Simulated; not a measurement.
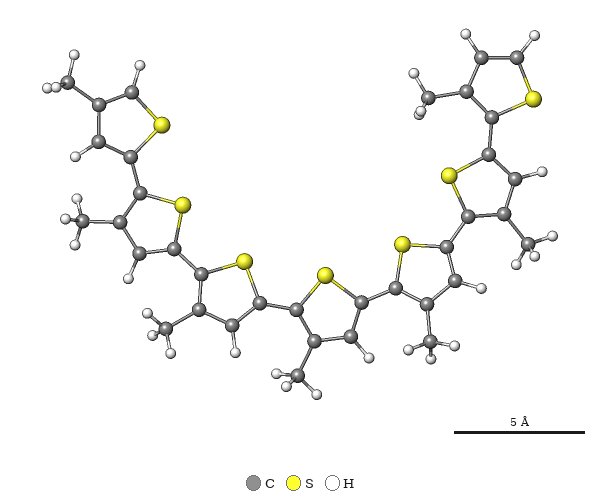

Fig. 1: The structure as given in the input (ball-and-stick view, seen at a tilt). Bond lengths as drawn: C–C 1.38 to 1.50 Å, C–H 1.10 to 1.11 Å and C–S 1.73 to 1.76 Å.

**C35H30S7: single-point calculation**

C35H30S7, computed with RHF, rpa/STO-3G.

The geometry comes from this level: PBE-D4/def2-SVP.

### Input file
```yaml
crystal:
  periodic: [false, false, false]
  atoms:
    - {symbol: C, position_ang: [8.729340, -5.937316, 1.972030]}
    - {symbol: C, position_ang: [7.573871, -5.127256, 1.453836]}
    - {symbol: C, position_ang: [6.247367, -5.524817, 1.509474]}
    - {symbol: S, position_ang: [5.175085, -4.355751, 0.819388]}
    - {symbol: C, position_ang: [6.502723, -3.267907, 0.449150]}
    - {symbol: C, position_ang: [6.243933, -1.993355, -0.184973]}
    - {symbol: S, position_ang: [4.693023, -1.211274, 0.044732]}
    - {symbol: C, position_ang: [5.127458, 0.127297, -0.999725]}
    - {symbol: C, position_ang: [4.180366, 1.185056, -1.255979]}
    - {symbol: S, position_ang: [2.463618, 0.868062, -1.092245]}
    - {symbol: C, position_ang: [2.042260, 2.525498, -1.477803]}
    - {symbol: C, position_ang: [0.661356, 2.939926, -1.481626]}
    - {symbol: S, position_ang: [-0.522388, 2.011041, -0.580236]}
    - {symbol: C, position_ang: [-1.841479, 3.040722, -1.101500]}
    - {symbol: C, position_ang: [-3.191853, 2.755097, -0.684976]}
    - {symbol: S, position_ang: [-3.623953, 1.120428, -0.217750]}
    - {symbol: C, position_ang: [-5.269421, 1.584001, 0.169479]}
    - {symbol: C, position_ang: [-6.197589, 0.605046, 0.679527]}
    - {symbol: S, position_ang: [-5.581844, -0.828831, 1.476013]}
    - {symbol: C, position_ang: [-7.191437, -1.472657, 1.736262]}
    - {symbol: C, position_ang: [-7.426289, -2.734546, 2.399114]}
    - {symbol: S, position_ang: [-9.081986, -3.202084, 2.752906]}
    - {symbol: C, position_ang: [-8.578360, -4.692586, 3.465198]}
    - {symbol: C, position_ang: [-7.205255, -4.825864, 3.439564]}
    - {symbol: C, position_ang: [-6.527520, -3.719445, 2.838909]}
    - {symbol: C, position_ang: [-5.033600, -3.644479, 2.703394]}
    - {symbol: C, position_ang: [-8.137886, -0.579396, 1.230141]}
    - {symbol: C, position_ang: [-7.601735, 0.590568, 0.632398]}
    - {symbol: C, position_ang: [-8.447748, 1.656589, -0.002148]}
    - {symbol: C, position_ang: [-5.453488, 2.942434, -0.097661]}
    - {symbol: C, position_ang: [-4.296968, 3.615693, -0.577304]}
    - {symbol: C, position_ang: [-4.268277, 5.085833, -0.882870]}
    - {symbol: C, position_ang: [-1.347956, 4.070767, -1.905686]}
    - {symbol: C, position_ang: [0.054726, 4.029507, -2.129863]}
    - {symbol: C, position_ang: [0.777048, 5.019001, -2.998476]}
    - {symbol: C, position_ang: [3.201285, 3.256049, -1.751470]}
    - {symbol: C, position_ang: [4.410504, 2.518763, -1.631742]}
    - {symbol: C, position_ang: [5.768285, 3.124999, -1.842624]}
    - {symbol: C, position_ang: [6.435051, -0.037036, -1.460158]}
    - {symbol: C, position_ang: [7.077025, -1.224818, -1.011185]}
    - {symbol: C, position_ang: [8.468733, -1.614381, -1.420317]}
    - {symbol: C, position_ang: [7.710022, -3.837965, 0.848213]}
    - {symbol: H, position_ang: [9.299306, -5.378998, 2.744017]}
    - {symbol: H, position_ang: [8.389029, -6.888125, 2.424976]}
    - {symbol: H, position_ang: [9.444518, -6.186072, 1.159907]}
    - {symbol: H, position_ang: [5.844201, -6.458141, 1.922075]}
    - {symbol: H, position_ang: [-9.325789, -5.387986, 3.865238]}
    - {symbol: H, position_ang: [-6.677503, -5.701335, 3.843758]}
    - {symbol: H, position_ang: [-4.718731, -3.495165, 1.648914]}
    - {symbol: H, position_ang: [-4.605366, -2.800201, 3.285014]}
    - {symbol: H, position_ang: [-4.560153, -4.575883, 3.068912]}
    - {symbol: H, position_ang: [-9.217866, -0.781894, 1.276450]}
    - {symbol: H, position_ang: [-9.464802, 1.275842, -0.217423]}
    - {symbol: H, position_ang: [-8.562042, 2.542432, 0.659411]}
    - {symbol: H, position_ang: [-8.003236, 2.016571, -0.952109]}
    - {symbol: H, position_ang: [-6.397710, 3.464269, 0.101079]}
    - {symbol: H, position_ang: [-3.332538, 5.558641, -0.521758]}
    - {symbol: H, position_ang: [-4.331970, 5.283739, -1.974850]}
    - {symbol: H, position_ang: [-5.123660, 5.603245, -0.406838]}
    - {symbol: H, position_ang: [-1.996338, 4.820618, -2.375399]}
    - {symbol: H, position_ang: [1.505589, 4.518159, -3.668153]}
    - {symbol: H, position_ang: [1.345753, 5.761014, -2.397482]}
    - {symbol: H, position_ang: [0.062679, 5.585300, -3.626606]}
    - {symbol: H, position_ang: [3.188338, 4.327184, -1.986482]}
    - {symbol: H, position_ang: [6.192056, 2.857746, -2.834754]}
    - {symbol: H, position_ang: [5.717185, 4.230048, -1.796098]}
    - {symbol: H, position_ang: [6.492159, 2.778225, -1.077426]}
    - {symbol: H, position_ang: [6.911917, 0.661669, -2.158521]}
    - {symbol: H, position_ang: [9.215729, -1.366311, -0.635547]}
    - {symbol: H, position_ang: [8.547050, -2.704050, -1.609031]}
    - {symbol: H, position_ang: [8.772792, -1.079162, -2.340856]}
    - {symbol: H, position_ang: [8.673334, -3.322024, 0.748179]}
basis:
  gaussian: {orbitals: STO-3G}
hamiltonian: {xc: {name: HF}}
correlation: {method: rpa}
accuracy: high
```

Machine: 4 CPU threads, shared host.

Command:
```bash
dft run in.yaml --threads 4 --pin off --events-out ev --progress --plain --max-ram 66560MiB --backend cuda --devices 0, --max-vram 37GiB
```

### Output
```
Functional definition: HF
  name "HF"
  cite "Fock, Z. Phys. 61, 126 (1930) doi:10.1007/BF01340294"
  parent pbe
  exchange = exact_x
  correlation = 0
6737 factors; integrals over basis functions are off by at most 3.1e-8 eV
mean field evaluation 1: about -110981.2422 eV, gradient 4.7e1 eV
mean field evaluation 2: about -110983.3752 eV, gradient 4.6e1 eV
mean field evaluation 4: about -110992.3045 eV, gradient 6.4e0 eV
mean field evaluation 8: about -110992.4974 eV, gradient 2.3e-1 eV
mean field -110992.49802864 eV, -4078.8990691353 hartree, gradient 2.9e-8 eV, S^2 0.000000; 0 other end points of the search recorded, 0 dependent functions left out; unrestricted orbitals would lower it
mean field evaluation 16: about -110996.6661 eV, gradient 3.2e0 eV
unrestricted determinant -110997.27073824 eV, -4079.0744629780 hartree, S^2 5.4254
70 core orbitals not correlated: weight in the atoms' cores, before any rotation towards them, 1.000 or more for the frozen orbitals, at most 0.000 for the correlated occupied ones
reference -110992.49802864 eV, -4078.8990691353 hartree; 106, 106 occupied and 92, 92 virtual orbitals, 6737 factors
Total energy: -111062.71125877 eV, -4081.4793577503 hartree
```

### Summary

- outcome: converged
- total energy: −111062.7113 eV
- mean-field energy: −110992.4980 eV
- SCF solution under orbital rotations: stable within restricted orbitals
- wall time: 20 s (CPU time 28 s)
- peak memory: 2 GiB

Hardware used: one NVIDIA H100 GPU, with 4 threads of AMD EPYC 7R13. The machine and GPU were shared, and the program was a development build.
